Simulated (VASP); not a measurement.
**Dielectric function of NaScSe2**

What does the band structure of NaScSe2 give for its optical response? The cell has space group R-3m. The start is a cell from a database of measured crystal structures.

Method: PBE; plane waves and PAW (Se, Sc_sv, Na_pv), in the first sound run; inputs show where later runs differ, in VASP 6.6.1.

### Step 1. The structure

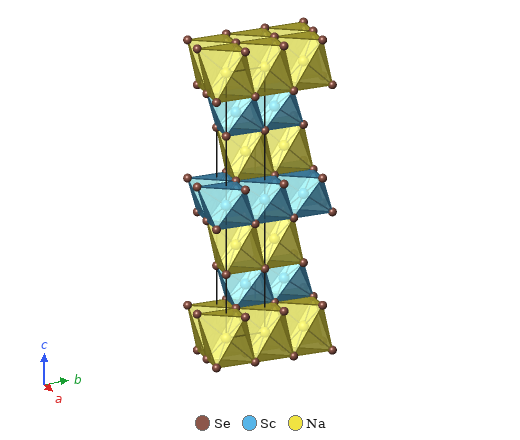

The starting structure, seen slightly off an axis (selenium brown, scandium blue, sodium yellow). 1×2×1 cells are drawn. This picture shows the conventional cell, with its axes. Some periodic images of atoms are drawn too.

Structure file:

```xyz
4
Lattice="1.9595 1.1313 6.9027 -1.9595 1.1313 6.9027 0.0000 -2.2627 6.9027" Properties=species:S:1:pos:R:3 pbc="T T T"
Se    0.0000    0.0000   15.7468
Se    0.0000    0.0000    4.9612
Sc    0.0000    0.0000   10.3540
Na    0.0000    0.0000    0.0000
```

### Step 2. Ground state

The ground state comes first.

INCAR

```
SYSTEM = NaScSe2
PREC = Accurate
ENCUT = 400
EDIFF = 1E-07
NELM = 100
ISMEAR = 0
SIGMA = 0.05
LREAL = .FALSE.
ALGO = Normal
GGA = PE
NBANDS = 21
LASPH = .TRUE.
LORBIT = 11
LWAVE = .FALSE.
LCHARG = .FALSE.
KPAR = 4
```

POSCAR

```
NaScSe2
1.0
    1.9595499654      1.1313467000      6.9026700000
   -1.9595499654      1.1313467000      6.9026700000
    0.0000000000     -2.2626934000      6.9026700000
Se Sc Na
2 1 1
Direct
    0.7604200000      0.7604200000      0.7604200000
    0.2395800000      0.2395800000      0.2395800000
    0.5000000000      0.5000000000      0.5000000000
    0.0000000000      0.0000000000      0.0000000000
```

KPOINTS

```
Automatic mesh
0
Gamma
7 7 7
0 0 0
```

Potentials, in the order of the species: Se, Sc_sv and Na_pv (PBE family, release 64).

The run is started by

```sh
> mpirun -np 4 vasp_std
```

The program printed:

```text
[banner, memory and clock lines left out]
running    4 mpi-ranks, on    1 nodes
 distrk:  each k-point on    1 cores,    4 groups
 distr:  one band on    1 cores,    1 groups

 POSCAR found type information on POSCAR SeScNa
 POSCAR found :  3 types and       4 ions
 LDA part: xc-table for (Slater+PW92), standard interpolation
 POSCAR, INCAR and KPOINTS ok, starting setup
 FFT: planning ... GRIDC
 FFT: planning ... GRID_SOFT
 FFT: planning ... GRID
 WAVECAR not read
 entering main loop
       N       E                     dE             d eps       ncg     rms          rms(c)
DAV:   1     0.292727362107E+03    0.29273E+03   -0.12810E+04  1992   0.117E+03
DAV:   2     0.577643034599E+01   -0.28695E+03   -0.27923E+03  1936   0.404E+02
DAV:   3    -0.222352063532E+02   -0.28012E+02   -0.26626E+02  2715   0.120E+02
DAV:   4    -0.232767762472E+02   -0.10416E+01   -0.10392E+01  2521   0.239E+01
DAV:   5    -0.233022529969E+02   -0.25477E-01   -0.25467E-01  2699   0.436E+00    0.835E+00
DAV:   6    -0.209692476233E+02    0.23330E+01   -0.56765E+00  2610   0.225E+01    0.335E+00
DAV:   7    -0.209173184573E+02    0.51929E-01   -0.36557E-01  2501   0.376E+00    0.194E+00
DAV:   8    -0.209043190338E+02    0.12999E-01   -0.13762E-01  2265   0.194E+00    0.298E-01
DAV:   9    -0.209040954921E+02    0.22354E-03   -0.20334E-02  2503   0.119E+00    0.222E-01
DAV:  10    -0.209039779758E+02    0.11752E-03   -0.31133E-03  2645   0.697E-01    0.120E-01
DAV:  11    -0.209039359803E+02    0.41996E-04   -0.12102E-03  2548   0.409E-01    0.572E-02
DAV:  12    -0.209039061565E+02    0.29824E-04   -0.19511E-04  2658   0.157E-01    0.231E-02
DAV:  13    -0.209039195210E+02   -0.13364E-04   -0.36876E-05  2428   0.428E-02    0.948E-03
DAV:  14    -0.209039178076E+02    0.17134E-05   -0.86350E-06  2613   0.377E-02    0.206E-03
DAV:  15    -0.209039177395E+02    0.68095E-07   -0.68357E-07  2487   0.682E-03
   1 F= -.20903918E+02 E0= -.20903918E+02  d E =-.551157E-19
```

It took 65 s on 4 MPI ranks of Intel Xeon Platinum 8259CL at 2.50GHz (Skylake/Cascade Lake), shared host; peak memory 1.4 GiB; 3.4 min of CPU time.

Lines that name or quote the potential files are left out of all logs, and their timing lines are given in words.

OUTCAR, selected parts (step 2):

```text
ion  position               nearest neighbor table
   1  0.760  0.760  0.760-   3 2.72   3 2.72   3 2.72
   2  0.240  0.240  0.240-   3 2.72   3 2.72   3 2.72
   3  0.500  0.500  0.500-   2 2.72   1 2.72   2 2.72   2 2.72   1 2.72   1 2.72
   4  0.000  0.000  0.000-

  LATTYP: Found a trigonal (rhomboedric) cell.
 ALAT       =     7.2640646026
 COS(alpha) =     0.8544596941

 Subroutine GETGRP returns: Found 12 space group operations
 (whereof 12 operations were pure point group operations)

The static configuration has the point symmetry D_3d.

 Found     44 irreducible k-points:

   k-points           NKPTS =     44   k-points in BZ     NKDIM =     44   number of bands    NBANDS=     21

   dimension x,y,z NGX =    48 NGY =   48 NGZ =   48
   dimension x,y,z NGXF=    96 NGYF=   96 NGZF=   96

   ENCUT  =  400.0 eV  29.40 Ry    5.42 a.u.  11.85 11.85 11.85*2*pi/ulx,y,z

   NELECT =      30.0000    total number of electrons

 k-points in reciprocal lattice and weights: Automatic mesh
   0.00000000  0.00000000  0.00000000       0.003
   0.14285714  0.00000000  0.00000000       0.017
   0.28571429  0.00000000 -0.00000000       0.017
   0.42857143  0.00000000 -0.00000000       0.017
   0.14285714  0.14285714  0.00000000       0.017
   0.28571429  0.14285714  0.00000000       0.035
   0.42857143  0.14285714  0.00000000       0.035
  -0.42857143  0.14285714  0.00000000       0.035
  -0.28571429  0.14285714  0.00000000       0.035
[...]
0.42857143  0.42857143  0.42857143       0.006
  -0.42857143  0.42857143  0.42857143       0.017

 average (electrostatic) potential at core
       1 -54.4356       2 -54.4356       3 -48.4873       4 -46.3415

 E-fermi :   2.9839

 k-point     1 :       0.0000    0.0000    0.0000
  band No.  band energies     occupation
    ...
     11       0.9378      2.00000
     12       0.9378      2.00000
     13       2.2445      2.00000
     14       2.6853      2.00000
     15       2.6853      2.00000
     16       4.6087      0.00000
     17       4.6087      0.00000
     18       4.8288      0.00000
     19       6.1281      0.00000
     20       6.6368      0.00000
    ...

 k-point     2 :       0.1429    0.0000    0.0000
  band No.  band energies     occupation
    ...
     11       0.4710      2.00000
     12       0.9621      2.00000
     13       1.5861      2.00000
     14       2.3175      2.00000
     15       2.3238      2.00000
     16       4.5911      0.00000
     17       4.9512      0.00000
     18       5.0036      0.00000
     19       6.0414      0.00000
     20       6.5193      0.00000
    ...

 k-point     3 :       0.2857    0.0000   -0.0000
  band No.  band energies     occupation
    ...
     11      -0.1637      2.00000
     12       0.1267      2.00000
     13       0.9904      2.00000
     14       1.8011      2.00000
     15       1.8279      2.00000
     16       4.3795      0.00000
     17       5.3268      0.00000
     18       5.4152      0.00000
     19       6.0496      0.00000
     20       6.4947      0.00000
    ...

  Total        0.5990589      0.5990589      0.6113299      0.0000000      0.0000000      0.0000000
  in kB       10.4534509     10.4534509     10.6675777      0.0000000      0.0000000      0.0000000
  external PRESSURE =      10.5248265 kB  Pullay stress =       0.0000000 kB

  energy-cutoff  :      400.00
  volume of cell :       91.82
      direct lattice vectors                 reciprocal lattice vectors
     1.959549965  1.131346700  6.902670000     0.255160628  0.147317057  0.048290492
    -1.959549965  1.131346700  6.902670000    -0.255160628  0.147317057  0.048290492
     0.000000000 -2.262693400  6.902670000     0.000000000 -0.294634115  0.048290492

 POSITION                                       TOTAL-FORCE (eV/Angst)
 -----------------------------------------------------------------------------------
      0.00000      0.00000     15.74678         0.000000      0.000000     -0.083334
      0.00000      0.00000      4.96123         0.000000     -0.000000      0.083334
      0.00000      0.00000     10.35400        -0.000000      0.000000     -0.000000
      0.00000      0.00000      0.00000         0.000000     -0.000000     -0.000000
 -----------------------------------------------------------------------------------
    total drift:                               -0.000000     -0.000000     -0.000000

  FREE ENERGIE OF THE ION-ELECTRON SYSTEM (eV)
  ---------------------------------------------------
  free  energy   TOTEN  =       -20.9039177395 eV

  energy  without entropy=      -20.9039177395  energy(sigma->0) =      -20.90391774

 total charge
# of ion       s       p       d       tot
------------------------------------------
    1        1.439   2.477   0.012   3.928
    2        1.439   2.477   0.012   3.928
    3        2.184   6.152   0.959   9.295
    4        0.051   5.982   0.000   6.032
--------------------------------------------------
tot          5.112  17.088   0.982  23.183

[... 3 further parts left out ...]
```

The gap is read on the k-mesh alone, so it is an upper bound where the band edges lie off the mesh.

This step gave:

- free energy (TOTEN): -20.90 eV
- Fermi energy: 2.984 eV
- pressure: 1.052 GPa
- gap on the k-mesh: 1.287 eV
- least direct gap on the k-mesh: 1.923 eV

The cell has a gap of 1.29 eV on this mesh. Spin-orbit coupling is left out, which can shift or reorder these edges. Forces of up to 0.083 eV/Å remain in these settings.

### Step 3. Spectrum

LOPTICS sums the direct transitions; the mesh is finer and NBANDS larger than for the ground state.

Changes to INCAR since step 2:

```diff
@@ -10,5 +10,4 @@
 GGA = PE
-NBANDS = 21
+NBANDS = 56
 LASPH = .TRUE.
-LORBIT = 11
 LWAVE = .FALSE.
@@ -16 +15,4 @@
 KPAR = 4
+LOPTICS = .TRUE.
+NEDOS = 2000
+CSHIFT = 0.15
```

POSCAR is that of step 2.

KPOINTS

```
Automatic mesh
0
Gamma
9 9 9
0 0 0
```

The run is started by

```sh
> mpirun -np 4 vasp_std
```

The program printed:

```text
[... set-up lines as in an earlier step ...]
 entering main loop
       N       E                     dE             d eps       ncg     rms          rms(c)
DAV:   1     0.288076019245E+03    0.28808E+03   -0.96386E+03  9824   0.437E+02
DAV:   2     0.122386747334E+01   -0.28685E+03   -0.26476E+03  9632   0.182E+02
DAV:   3    -0.227731470818E+02   -0.23997E+02   -0.23397E+02 11216   0.542E+01
DAV:   4    -0.232926440743E+02   -0.51950E+00   -0.51835E+00 11688   0.850E+00
DAV:   5    -0.233027353248E+02   -0.10091E-01   -0.10090E-01 11104   0.127E+00    0.835E+00
DAV:   6    -0.209846652902E+02    0.23181E+01   -0.10867E+00 13560   0.843E+00    0.324E+00
DAV:   7    -0.209159967537E+02    0.68669E-01   -0.21702E-01 14184   0.141E+00    0.201E+00
DAV:   8    -0.209091159890E+02    0.68808E-02   -0.32913E-02 14088   0.916E-01    0.468E-01
DAV:   9    -0.209079737767E+02    0.11422E-02   -0.16691E-02 14000   0.890E-01    0.341E-01
DAV:  10    -0.209059405288E+02    0.20332E-02   -0.57270E-03 12776   0.601E-01    0.160E-01
DAV:  11    -0.209054372409E+02    0.50329E-03   -0.91584E-04 14464   0.202E-01    0.671E-02
DAV:  12    -0.209054467901E+02   -0.95492E-05   -0.10002E-04 12096   0.297E-02    0.223E-02
DAV:  13    -0.209054476713E+02   -0.88121E-06   -0.66896E-06 12592   0.130E-02    0.649E-03
DAV:  14    -0.209054484873E+02   -0.81597E-06   -0.83024E-07 14424   0.457E-03    0.137E-03
DAV:  15    -0.209054484601E+02    0.27240E-07   -0.14045E-07 10120   0.137E-03
   1 F= -.20905448E+02 E0= -.20905448E+02  d E =-.116077E-13
 optical routines
 imaginary and real dielectric function
 recalculating local potential from charge density
 direction            1
 direction            2
 direction            3
```

Wall time 4.3 min (4 MPI ranks); peak memory 2.6 GiB; 14 min of CPU time.

OUTCAR, selected parts (step 3):

```text
The static configuration has the point symmetry D_3d.

 Found     85 irreducible k-points:

   k-points           NKPTS =     85   k-points in BZ     NKDIM =     85   number of bands    NBANDS=     56

   NELECT =      30.0000    total number of electrons

 E-fermi :   2.9233

 k-point     1 :       0.0000    0.0000    0.0000
  band No.  band energies     occupation
    ...
     11       0.9376      2.00000
     12       0.9376      2.00000
     13       2.2438      2.00000
     14       2.6845      2.00000
     15       2.6845      2.00000
     16       4.6097      0.00000
     17       4.6097      0.00000
     18       4.8299      0.00000
     19       6.1277      0.00000
     20       6.6374      0.00000
    ...

 k-point     2 :       0.1111    0.0000    0.0000
  band No.  band energies     occupation
    ...
     11       0.6231      2.00000
     12       0.9532      2.00000
     13       1.9374      2.00000
     14       2.3250      2.00000
     15       2.4446      2.00000
     16       4.6215      0.00000
     17       4.8413      0.00000
     18       4.9370      0.00000
     19       6.1439      0.00000
     20       6.5552      0.00000
    ...

  Total        0.5897851      0.5897851      0.6161737      0.0000000     -0.0000000      0.0000000
  in kB       10.2916251     10.2916251     10.7521009      0.0000000     -0.0000000      0.0000000
  external PRESSURE =      10.4451170 kB  Pullay stress =       0.0000000 kB

 POSITION                                       TOTAL-FORCE (eV/Angst)
 -----------------------------------------------------------------------------------
      0.00000      0.00000     15.74678        -0.000000     -0.000000     -0.084225
      0.00000      0.00000      4.96123        -0.000000      0.000000      0.084225
      0.00000      0.00000     10.35400        -0.000000      0.000000     -0.000000
      0.00000      0.00000      0.00000         0.000000      0.000000      0.000000
 -----------------------------------------------------------------------------------
    total drift:                               -0.000000     -0.000000     -0.000000

  FREE ENERGIE OF THE ION-ELECTRON SYSTEM (eV)
  ---------------------------------------------------
  free  energy   TOTEN  =       -20.9054484601 eV

  energy  without entropy=      -20.9054484601  energy(sigma->0) =      -20.90544846

 plasma frequency squared (from intraband transitions) (eV^2)
  --------------------------------------------------------------------------------------
       0.000       0.000       0.000
       0.000       0.000      -0.000
       0.000      -0.000       0.000

[... 6 parts as in an earlier step ...]

[... 6 further parts left out ...]
```

These are independent-particle spectra without excitons or local fields, and fine structure depends on the mesh and on CSHIFT.

Numbers from this step:

```
free energy (TOTEN)            : -20.91 eV
Fermi energy                   : 2.923 eV
pressure                       : 1.045 GPa
gap on the k-mesh              : 1.277 eV
least direct gap on the k-mesh : 1.925 eV
```

The imaginary dielectric function has structure finer than the step of the table below, so its rows give means over 1 eV, whole bins alone (the curve runs from 0 to 25.0 eV). Peaks (eV: height): xx 2.5: 11.0, 4.2: 9.61, 7.3: 4.94; zz 4.3: 9.56, 7.2: 7.76.

Absorption under the direct gap is the tail of the CSHIFT broadening, and fine structure depends on the mesh. The imaginary dielectric function by photon energy; means over each step:

| photon energy (eV) | xx | zz |
| --- | --- | --- |
| 1 | 0.318 | 0.119 |
| 2 | 4.80 | 0.951 |
| 3 | 7.37 | 4.62 |
| 4 | 8.25 | 7.29 |
| 5 | 7.48 | 7.04 |
| 6 | 4.39 | 6.02 |
| 7 | 4.38 | 6.77 |
| 8 | 4.38 | 3.79 |
| 9 | 3.79 | 2.95 |
| 10 | 2.87 | 2.87 |
| 11 | 2.25 | 2.47 |
| 12 | 1.40 | 1.65 |
| 13 | 0.948 | 0.941 |
| 14 | 0.713 | 0.758 |
| 15 | 0.545 | 0.558 |
| 16 | 0.424 | 0.511 |
| 17 | 0.310 | 0.395 |
| 18 | 0.293 | 0.298 |
| 19 | 0.241 | 0.222 |
| 20 | 0.213 | 0.167 |
| 21 | 0.149 | 0.132 |
| 22 | 0.135 | 0.131 |
| 23 | 0.0978 | 0.101 |
| 24 | 0.0870 | 0.0879 |

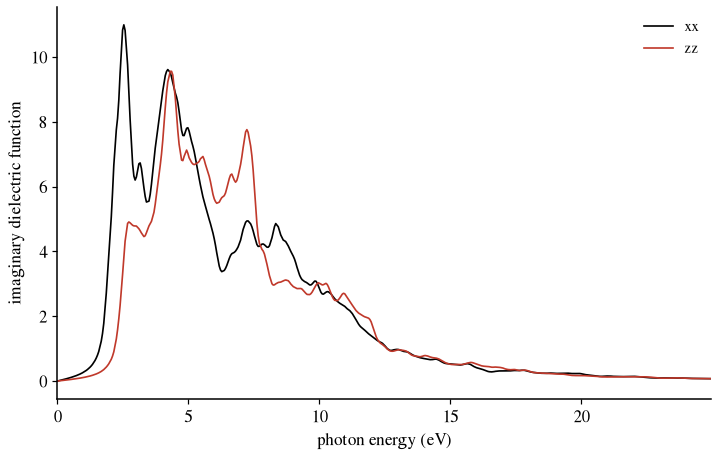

Imaginary dielectric function against photon energy.

Real dielectric function against photon energy:

| photon energy (eV) | xx | zz |
| --- | --- | --- |
| 0 | 8.67 | 6.85 |
| 2 | 13.5 | 8.82 |
| 4 | 6.09 | 8.32 |
| 6 | -0.351 | 1.51 |
| 8 | 0.425 | -1.68 |
| 10 | -1.02 | -0.365 |
| 12 | -1.08 | -1.38 |
| 14 | -0.435 | -0.381 |
| 16 | -0.140 | -0.0979 |
| 18 | 0.179 | 0.112 |
| 20 | 0.354 | 0.362 |
| 22 | 0.524 | 0.535 |
| 24 | 0.654 | 0.654 |

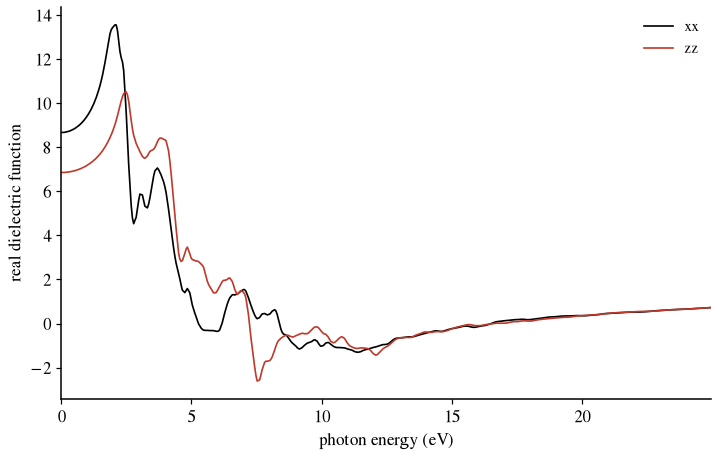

Real dielectric function, plotted against photon energy.

(Part 1 of 3 ends here.)

[Lines on the potential files, build, host, timing and source positions are cut from VASP's logs without a mark.]

[Logs are printed without paths, hosts, clocks, repeated set-up lines and the standing remarks that a program may print on its own settings, such as how far it seeks lower states.]

[Hosts, paths, dates, database ids (printed as entryN), source tags and the programs' standing remarks are cut or masked in the printed files.]
